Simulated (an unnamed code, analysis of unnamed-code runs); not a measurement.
# AlClO (Pmmn): V_Cl, q = 0

One charge state (0) of a vacancy in AlClO (Pmmn), run in a cell of 144 host atoms with 1 Cl taken out.

Method: plane-wave PAW DFT, PBEsol; relaxation and single points of a defect supercell, in the unnamed code.

## 1. Starting point

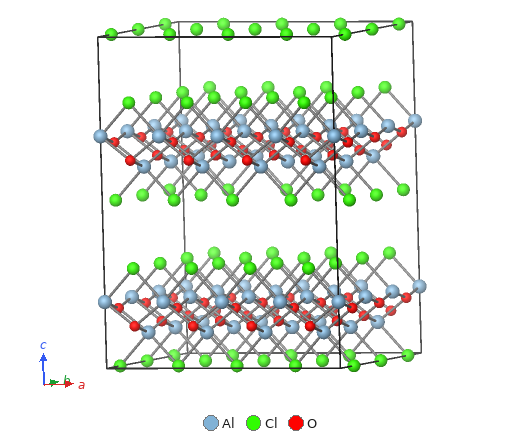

Start, viewed slightly off an axis; aluminium light blue, chlorine green, oxygen red. Bonds to atoms that aren't drawn are left out. Some periodic images of atoms are drawn too.

The cell holds 143 atoms: 48 Al, 47 Cl and 48 O. Its edges and angles: a = 12.555 Å, b = 10.914 Å, c = 16.575 Å, α = 90.0°, β = 90.0°, γ = 90.0°. It derives from AlClO (space group Pmmn). Nearest the centre at fractional (0.500, 0.667, 0.349): Al61 at 2.30 Å, Al97 at 2.30 Å, O107 at 2.89 Å, Cl63 at 3.14 Å, Cl134 at 3.14 Å, O53 at 3.20 Å, O89 at 3.20 Å, O65 at 3.20 Å.

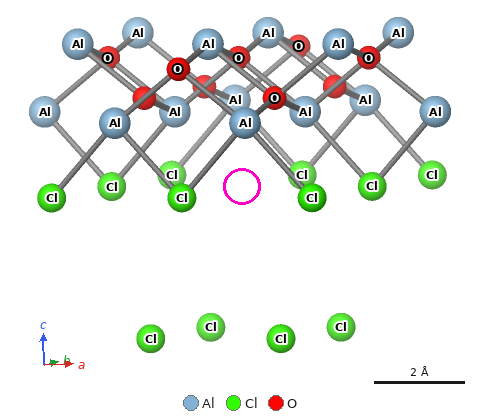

The atoms within 5 Å of the centre. A ring marks the centre wherever it is empty. Bonds to atoms that aren't drawn are left out.

Known beforehand: the electronic dielectric constant, (3.43, 2.94, 3.12), and the static one, (9.45, 5.08, 4.65), computed on the host (DFPT, PBEsol, on the LDA cell), and a cell off the functional's own equilibrium shifts the ionic part.

The cell's shortest repeat is 10.9 Å.

Spin is on, and the cell's moment is fixed at 1 μB.

## 2. Relaxation, PBEsol

Random displacements of about 0.08 Å break the site symmetry at the start, so that the relaxation can reach a distorted minimum if there is one. Forces are taken at the zone centre alone. The electron count is odd, so at least one spin is unpaired; this run locks the moment at 1 μB.

q0_M1.relax_smeared/input.yaml

```yaml
crystal:
  lattice:
    - [3.13885122, 0.0, 0.0]
    - [0.0, 3.63786706, 0.0]
    - [0.0, 0.0, 8.28747699]
  atoms:
    - { symbol: Al, position: [0.5, 0.0, 0.90070797] }
    - { symbol: Al, position: [0.0, 0.5, 0.09929203] }
    - { symbol: Cl, position: [0.0, 0.0, 0.69836152] }
    - { symbol: Cl, position: [0.5, 0.5, 0.30163848] }
    - { symbol: O, position: [0.5, 0.5, 0.95323127] }
    - { symbol: O, position: [0.0, 0.0, 0.04676873] }
  supercell: [4, 3, 2]
  defects: [{ vacancy: 98 }]
basis:
  ecutwfc: 420
  xc_grid: 2
hamiltonian:
  xc: pbesol
kpoints:
  mp_grid: { grid: [1, 1, 1] }
magnetization:
  spin_polarized: true
  initial_magnetization: 1
  spin_locking: { lock_magnetization: hard }
scf:
  occupations: { method: fermi_dirac, width: 0.01 }
  max_iter: 60
output:
  forces: true
  charged_corrections: { epsilon: [3.43, 2.94, 3.12], static_epsilon: [9.45, 5.08, 4.65] }
relax:
  f_tol: 0.01
  max_steps: 80
  random_displacement: { amplitude: 0.08, seed: 7 }
checkpoint:
  write: "../q0_M1.relax_smeared.run"
  compress: false
  write_wavefunctions: true
  write_every: 100000
```

The run is started by

```
dft run input.yaml --threads 4 --pin off --max-ram 15073MiB --backend cpu --events-out ev --progress --plain --runs-dir out
```

Numbers of over 12 decimals in the logs are rounded to 6 here.

The log of the run:

```text
[... repeated set-up lines and file paths are left out, and long positions are rounded to six places ...]
Engine: dft, aarch64-unknown-linux-gnu
Pseudopotentials: kind: paw
Pseudopotential: Al, paw, valence charge 3, recommended cutoff 420 eV (normal), Al.paw
Pseudopotential: Cl, paw, valence charge 7, recommended cutoff 420 eV (normal), Cl.paw
Pseudopotential: O, paw, valence charge 6, recommended cutoff 420 eV (normal), O.paw
Functional definition: PBEsol
  exchange = pbesol_x
  correlation = pbesol_c
Crystal: 143 atoms, lattice volume = 2271.178 Å³
Basis set: ecut = 420 eV, 44383 PW (Γ), exchange–correlation on 180×150×240 points (8 copies of the dense FFT grid, shifted against one another)
Bands: 524, of which v1, the nominal top of the filled ones, is band 381 counted from 1 (380 counted from 0)
Symmetry: 1 space group operations
k-points: 1
Non-local potential: Al, projectors of the file, l = 0: 2, l = 1: 2, l = 2: 1
Non-local potential: Cl, projectors of the file, l = 0: 2, l = 1: 2, l = 2: 2
Non-local potential: O, projectors of the file, l = 0: 2, l = 1: 2, l = 2: 1
PAW form: soft (Blöchl's): semilocal exchange-correlation on the pseudo side does not see the compensation charge
PAW frozen core: Al, regenerated for the run's functional, and the local potential with it (the file was generated under x = pbe(κ = 0.804, μ = 0.219515), c = pbe(β = 0.066725))
PAW frozen core: Cl, regenerated for the run's functional, and the local potential with it (the file was generated under x = pbe(κ = 0.804, μ = 0.219515), c = pbe(β = 0.066725))
PAW frozen core: O, regenerated for the run's functional, and the local potential with it (the file was generated under x = pbe(κ = 0.804, μ = 0.219515), c = pbe(β = 0.066725))
PAW one-centre angular grid: Al, 110 points (default); XC on 64 Gauss nodes
PAW one-centre angular grid: Cl, 110 points (default); XC on 64 Gauss nodes
PAW one-centre angular grid: O, 110 points (default); XC on 64 Gauss nodes
Starting moments: Σ|m| = 1 μB on 143 of 143 sites
Initial wavefunctions: pseudopotential atomic-orbital guess
Functional: x = pbesol(κ = 0.804, μ = 0.123457), c = pbesol(β = 0.046)
SCF iter   1: F=—  HF=-102217.152846 eV  |F-HF|=—  |Δ(HF+E_count)|=         —  Δρ=3.79e-2 (↑3.77e-2 ↓3.79e-2)  dr2=1.72e2  dr2_m=8.43e-2  M=1.000 μB ∫|m|=1.018 μB  β_m=0.30  ethr=3.10e-3  ⟨swp⟩=9.0  Hψ=6210  notcnv=0  defer=108
preconditioner: auto → Resta (q_TF=auto, 2.274 Å⁻¹)  ε∞=3.3  [insulator: Δε(μ)=1.503 eV  Ē_g=13.325 eV  σ=0.010 eV  W_gap=1.00  n_scr=440 (ndim 8)  ℏωp=20.1 eV  f_vac=0.080  D(μ)=0.00/eV (n_scr^D=0)  ε∞_Penn≈3.3]
spin=Collinear: Resta preconditioning applied to the charge; magnetization (m = ρ↑ − ρ↓) channel mixes plain (no charge-response kernel on spin).
SCF iter   2: F=—  HF=-102180.621043 eV  |F-HF|=—  |Δ(HF+E_count)|=    3.65e1  Δρ=1.75e-2 (↑1.73e-2 ↓1.75e-2)  dr2=4.00e1  dr2_m=4.49e-2  M=1.000 μB ∫|m|=1.018 μB  β_m=0.42  ethr=3.10e-3  ⟨swp⟩=3.0  Hψ=1981  notcnv=0  defer=276
SCF iter   3: F=—  HF=-102170.360262 eV  |F-HF|=—  |Δ(HF+E_count)|=    1.03e1  Δρ=8.27e-3 (↑8.26e-3 ↓8.27e-3)  dr2=4.32e0  dr2_m=8.69e-3  M=1.000 μB ∫|m|=1.024 μB  β_m=0.63  ethr=3.10e-3  ⟨swp⟩=3.0  Hψ=1764  notcnv=0  defer=278
SCF iter   4: F=—  HF=-102169.351459 eV  |F-HF|=—  |Δ(HF+E_count)|=    1.01e0  Δρ=1.30e-3 (↑1.29e-3 ↓1.30e-3)  dr2=1.16e-1  dr2_m=1.14e-4  M=1.000 μB ∫|m|=1.067 μB  β_m=0.71  ethr=5.68e-4  ⟨swp⟩=7.0  Hψ=1457  notcnv=0  defer=278
SCF iter   5: F=—  HF=-102169.383332 eV  |F-HF|=—  |Δ(HF+E_count)|=   3.19e-2  Δρ=4.40e-4 (↑4.40e-4 ↓4.32e-4)  dr2=1.27e-2  dr2_m=2.60e-5  M=1.000 μB ∫|m|=1.038 μB  β_m=0.74  ethr=1.52e-5  ⟨swp⟩=5.5  Hψ=1890  notcnv=0  defer=279
SCF iter   6: F=—  HF=-102169.391812 eV  |F-HF|=—  |Δ(HF+E_count)|=   8.48e-3  Δρ=2.28e-4 (↑2.28e-4 ↓2.25e-4)  dr2=3.49e-3  dr2_m=5.31e-6  M=1.000 μB ∫|m|=1.034 μB  β_m=0.71  ethr=1.67e-6  ⟨swp⟩=3.0  Hψ=1542  notcnv=0  defer=279
SCF iter   7: F=—  HF=-102169.393449 eV  |F-HF|=—  |Δ(HF+E_count)|=   1.64e-3  Δρ=4.57e-5 (↑4.39e-5 ↓4.57e-5)  dr2=2.96e-4  dr2_m=3.83e-7  M=1.000 μB ∫|m|=1.033 μB  β_m=0.77  ethr=4.58e-7  ⟨swp⟩=2.5  Hψ=1539  notcnv=0  defer=279
SCF iter   8: F=—  HF=-102169.394224 eV  |F-HF|=—  |Δ(HF+E_count)|=   7.75e-4  Δρ=2.19e-5 (↑2.17e-5 ↓2.19e-5)  dr2=4.80e-5  dr2_m=3.43e-8  M=1.000 μB ∫|m|=1.033 μB  β_m=0.79  ethr=3.89e-8  ⟨swp⟩=3.0  Hψ=1752  notcnv=0  defer=279
SCF iter   9: F=—  HF=-102169.394266 eV  |F-HF|=—  |Δ(HF+E_count)|=   4.23e-5  Δρ=1.32e-5 (↑1.31e-5 ↓1.32e-5)  dr2=1.25e-5  dr2_m=8.44e-9  M=1.000 μB ∫|m|=1.033 μB  β_m=0.70  ethr=6.31e-9  ⟨swp⟩=2.5  Hψ=1532  notcnv=0  defer=279
SCF iter  10: F=-102169.394269 eV  HF=-102169.394268 eV  |F-HF|=7.29e-7  |Δ(HF+E_count)|=   1.57e-6  Δρ=2.89e-6 (↑2.84e-6 ↓2.89e-6)  dr2=7.14e-7  dr2_m=2.58e-9  M=1.000 μB ∫|m|=1.033 μB  ethr=3.29e-10  ⟨swp⟩=3.0  Hψ=3134  notcnv=0
SCF 1 converged in 10 iterations: F = -102169.394269 eV  dr2 = 7.14e-7
  greatest PAW one-centre occupation: 0.910 electrons in one spin orbital (limit 2), on the Cl atom at site 62 (counted from 0), in its partial waves of l = 0
relax step   1: F+E_penalty+E_count = -102169.39426857 eV  Δ(F+E_penalty+E_count) = +0.000e0 eV  max|allowed force component| = 3.027e0 eV/Å  Δτ_max = 0.0000 Å  (10 SCF iters, dr2 threshold 2.50e-6 eV, accepted)
[... the SCF cycles and remarks between the steps are left out from here to the last step ...]
relax step   2: F+E_penalty+E_count = -102173.46425578 eV  Δ(F+E_penalty+E_count) = -4.070e0 eV  max|allowed force component| = 1.681e0 eV/Å  Δτ_max = 0.1261 Å  (6 SCF iters, dr2 threshold 1.00e-4 eV, accepted)
relax step   3: F+E_penalty+E_count = -102175.33165760 eV  Δ(F+E_penalty+E_count) = -1.867e0 eV  max|allowed force component| = 8.903e-2 eV/Å  Δτ_max = 0.1026 Å  (6 SCF iters, dr2 threshold 1.00e-4 eV, accepted)
relax step   4: F+E_penalty+E_count = -102175.34113684 eV  Δ(F+E_penalty+E_count) = -9.479e-3 eV  max|allowed force component| = 3.897e-2 eV/Å  Δτ_max = 0.0204 Å  (6 SCF iters, dr2 threshold 4.95e-7 eV, accepted)
SCF iter   1: F=—  HF=-102175.341483 eV  |F-HF|=—  |Δ(HF+E_count)|=         —  Δρ=9.12e-5 (↑8.94e-5 ↓9.12e-5)  dr2=6.16e-4  dr2_m=3.03e-6  M=1.000 μB ∫|m|=1.032 μB  β_m=0.30  ethr=1.07e-6  ⟨swp⟩=5.5  Hψ=2698  notcnv=0  defer=279
SCF iter   2: F=—  HF=-102175.341410 eV  |F-HF|=—  |Δ(HF+E_count)|=   7.25e-5  Δρ=6.68e-5 (↑6.54e-5 ↓6.68e-5)  dr2=3.17e-4  dr2_m=1.68e-6  M=1.000 μB ∫|m|=1.032 μB  β_m=0.65  ethr=8.09e-8  ⟨swp⟩=1.5  Hψ=1207  notcnv=0  defer=279
SCF iter   3: F=—  HF=-102175.341313 eV  |F-HF|=—  |Δ(HF+E_count)|=   9.77e-5  Δρ=1.14e-5 (↑1.10e-5 ↓1.14e-5)  dr2=8.93e-6  dr2_m=3.86e-8  M=1.000 μB ∫|m|=1.032 μB  β_m=0.66  ethr=4.17e-8  ⟨swp⟩=2.5  Hψ=1324  notcnv=0  defer=279
SCF iter   4: F=—  HF=-102175.341810 eV  |F-HF|=—  |Δ(HF+E_count)|=   4.98e-4  Δρ=4.78e-6 (↑4.78e-6 ↓4.55e-6)  dr2=1.68e-6  dr2_m=4.97e-9  M=1.000 μB ∫|m|=1.032 μB  β_m=0.68  ethr=1.17e-9  ⟨swp⟩=2.5  Hψ=1529  notcnv=0  defer=279
SCF iter   5: F=—  HF=-102175.341810 eV  |F-HF|=—  |Δ(HF+E_count)|=   3.79e-8  Δρ=1.62e-6 (↑1.54e-6 ↓1.62e-6)  dr2=2.09e-7  dr2_m=9.45e-10  M=1.000 μB ∫|m|=1.032 μB  β_m=0.68  ethr=2.21e-10  ⟨swp⟩=2.5  Hψ=1519  notcnv=0  defer=279
SCF iter   6: F=-102175.341810 eV  HF=-102175.341810 eV  |F-HF|=2.02e-8  |Δ(HF+E_count)|=   4.71e-8  Δρ=4.91e-7 (↑4.91e-7 ↓4.91e-7)  dr2=2.63e-8  dr2_m=1.17e-10  M=1.000 μB ∫|m|=1.032 μB  ethr=1.31e-11  ⟨swp⟩=4.0  Hψ=2935  notcnv=0
SCF 5 converged in 6 iterations: F = -102175.341810 eV  dr2 = 2.63e-8
relax step   5: F+E_penalty+E_count = -102175.34181040 eV  Δ(F+E_penalty+E_count) = -6.736e-4 eV  max|allowed force component| = 5.652e-3 eV/Å  Δτ_max = 0.0058 Å  (6 SCF iters, accepted)
NSCF: frozen V_eff on 1 k-points
the band table was solved once a step of the walk had ended and its energy, with any forces and stress, was formed, with the checks that follow a solve (4915 applications of the Hamiltonian). They found nothing against the state; [...]
SCF converged after 6 iterations
Stability checked in part: among states of this total moment the steps that led to this state did not find it unstable. No probe was made; neither looks for a lower state of another moment (fixed_total_moment; see scf.lower_state_search)
Magnetization: 1.0000 μB (381.0000 up, 380.0000 down)
Absolute magnetization: 1.0363 μB (∫|ρ↑−ρ↓|, with the PAW one-centre terms)
Spin contamination: 0.0018 ħ² per cell (⟨S²⟩ above its minimum at these occupations)
Per-site moments (μB) at R_I (Å): [(6.158856429449693e-5, 0.771715), (1.7309948966190762e-6, 0.771431), (3.887814906919474e-5, 0.948142), [... 140 left out ...]
Free energy (F): -102175.341810 eV
Harris-Foulkes:  -102175.341810 eV  (|F-HF|=2.02e-8)
Internal energy: -102175.341810 eV  (E = F + TS)
E sigma→0 (E₀):  -102175.341810 eV
Fermi energy:    6.822999 (↑ 7.418817, ↓ 5.264941) eV
--- Per-component energies (eV) ---
  E_band       = -2131.080789
  E_kinetic    = 17398.784264
  E_local      = -48313.233554  (includes V_loc(G=0)·N_el)
  E_nonlocal   = 4112.070934
  E_hartree    = 19088.338998
  E_xc         = -10465.383170
  E_vxc        = -11723.092126  (∫ρ·V_xc dr)
  E_paw        = -59322.686464  (= ΣΔE_a)
  E_vpaw       = -1782.412025  (= ΣTr[D̂ρ^β])
  E_aug_tail   = 0.123869  (compensation charges beyond the density's cutoff)
  E_ewald      = -24679.655489
  E_core_change = 6.298802  (= ΣΔE_core)
  E_smearing   = -0.000000  (= −TS)
  E_closure    = 0.000000  (closes the sum)
  Σ components = -102175.341810   (vs F -102175.341810, Δ=0.00e0)
--- Forces (eV/Å), atoms counted from 1 ---
  atom   1  Al    -0.00016524     0.00002962     0.00283539
  atom   2  Al    -0.00055589     0.00012705    -0.00154393
  [... 50 atoms left out ...]
  atom  53  O     -0.00035164    -0.00143020     0.00131245
  [... 7 atoms left out ...]
  atom  61  Al     0.00252042     0.00008541    -0.00086080
  [... 1 atom left out ...]
  atom  63  Cl    -0.00153905    -0.00017813    -0.00238960
  [... 1 atom left out ...]
  atom  65  O     -0.00048666     0.00111430     0.00161087
  [... 21 atoms left out ...]
  atom  87  Cl    -0.00001517     0.00295480     0.00110072
  [... 1 atom left out ...]
  atom  89  O      0.00033727    -0.00090241     0.00062334
  [... 7 atoms left out ...]
  atom  97  Al    -0.00199083     0.00034821    -0.00006068
  [... 2 atoms left out ...]
  atom 100  O      0.00003013     0.00088316     0.00132302
  [... 6 atoms left out ...]
  atom 107  O      0.00042830     0.00022448    -0.00030820
  [... 26 atoms left out ...]
  atom 134  Cl     0.00070213    -0.00008339    -0.00225094
  [... 9 atoms left out ...]
  max |Σ_I F_I| component: 3.47e-5 eV/Å
--- Band table (eV) ---
  k-point 0 ↑: bands = ["-15.9954", "-15.9920", "-15.5611", "-15.5574", [... 516 left out ...] "13.3504", "13.3712", "13.4115", "13.4352"]
  k-point 0 ↓: bands = ["-15.9954", "-15.9831", "-15.5574", "-15.5573", [... 516 left out ...] "13.3938", "13.4074", "13.4283", "13.4484"]
--- Relaxed structure (5 steps of the walk, 5 accepted, 0 SCFs on fresh bases) ---
  F+E_penalty+E_count = -102175.34181040 eV   max|allowed force component| = 5.652e-3 eV/Å
  atoms:
    - { symbol: Al, position: [0.125332, -0.000199, 0.449919] }
    - { symbol: Al, position: [0.000116, 0.166940, 0.049603] }
    [... 50 atoms left out ...]
    - { symbol: O, position: [0.376842, 0.499514, 0.478487] }
    [... 7 atoms left out ...]
    - { symbol: Al, position: [0.380742, 0.666611, 0.452668] }
    [... 1 atom left out ...]
    - { symbol: Cl, position: [0.259694, 0.666618, 0.348994] }
    [... 1 atom left out ...]
    - { symbol: O, position: [0.376843, 0.833713, 0.478478] }
    [... 21 atoms left out ...]
    - { symbol: Cl, position: [0.500099, 0.336523, 0.349987] }
    [... 1 atom left out ...]
    - { symbol: O, position: [0.623354, 0.499512, 0.478490] }
    [... 7 atoms left out ...]
    - { symbol: Al, position: [0.619444, 0.666609, 0.452652] }
    [... 2 atoms left out ...]
    - { symbol: O, position: [0.623356, 0.833711, 0.478481] }
    [... 6 atoms left out ...]
    - { symbol: O, position: [0.500093, 0.666613, 0.529926] }
    [... 26 atoms left out ...]
    - { symbol: Cl, position: [0.740525, 0.666613, 0.348991] }
    [... 9 atoms left out ...]
```

Elapsed: 4.7 min, on 4 threads of Arm Neoverse V2, shared host; peak memory 6.2 GiB; 19 min of CPU time.

Step by step:

```
step  energy less that of the first step (eV)  largest force component (eV/Å)
   1                                   0.0000                          3.0272
   2                                  -4.0700                          1.6812
   3                                  -5.9374                          0.0890
   4                                  -5.9469                          0.0390
   5                                  -5.9475                          0.0057
```

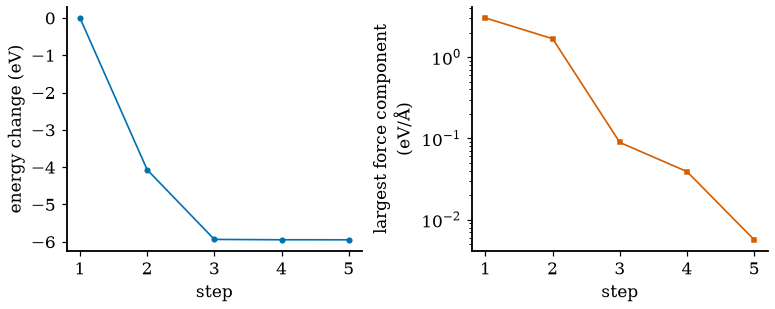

Energy and largest force along the relaxation.

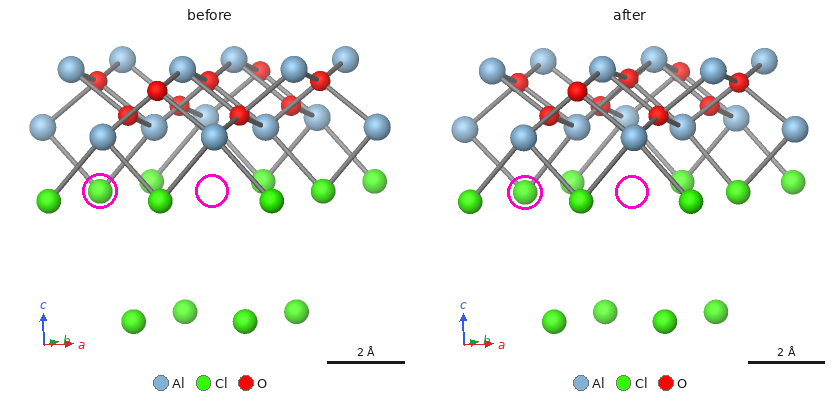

Before and after: the atoms that start within 5 Å of the centre. Cl63, which moves most, is ringed if it is among them. A ring with no atom in it marks the empty centre. Bonds to atoms that aren't drawn are left out.

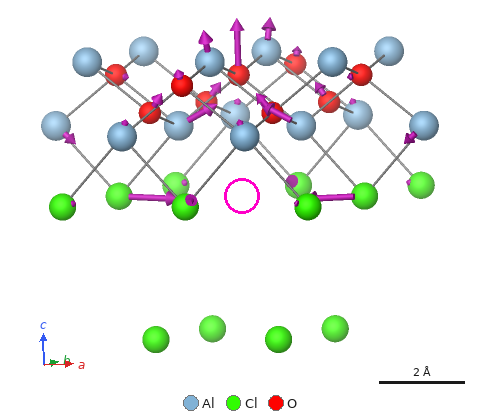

Displacements in the relaxation from the typed sites near the centre, exaggerated, the mean shift taken out; the longest in the cell stands for 0.12 Å. A ring marks the centre wherever it is empty. Bonds to atoms that aren't drawn are left out.

The atoms that moved most (Å, from the sites as typed, ahead of the random displacement, the mean shift of all atoms taken out):

```
 atom      dx      dy      dz  length
 Cl63   0.120  -0.002  -0.005   0.121
Cl134  -0.120  -0.002  -0.005   0.120
 O107   0.000  -0.002   0.106   0.106
 Al97  -0.071  -0.002   0.036   0.080
 Al61   0.071  -0.002   0.036   0.080
 Al92   0.000  -0.022   0.049   0.054
Al103   0.000   0.018   0.049   0.052
 Cl58  -0.014  -0.025   0.028   0.040
```

The largest force component ends at 0.0057 eV/Å, within the tolerance of 0.01 eV/Å. The energy fell by 5.95 eV, counted from the randomly displaced start.

The atoms nearest to the centre after the run:

```
 atom  distance (Å)
 Al61         2.277
 Al97         2.278
 O107         2.996
 Cl63         3.017
Cl134         3.020
  O65         3.211
  O53         3.211
 O100         3.212
  O89         3.213
```

(Continued in part 2 of 2.)

[Logs are printed without paths, hosts, clocks, repeated set-up lines and the standing remarks that a program may print on its own settings, such as how far it seeks lower states.]

[Hosts, paths, dates, database ids (printed as entryN), source tags and the programs' standing remarks are cut or masked in the printed files.]

[A defect's name tells the site on which it was built; relaxed atoms can leave that site.]

[For some hosts the program warned that the k-mesh of the response run may be too coarse for force constants and the static dielectric constant; such warnings are not shown here.]
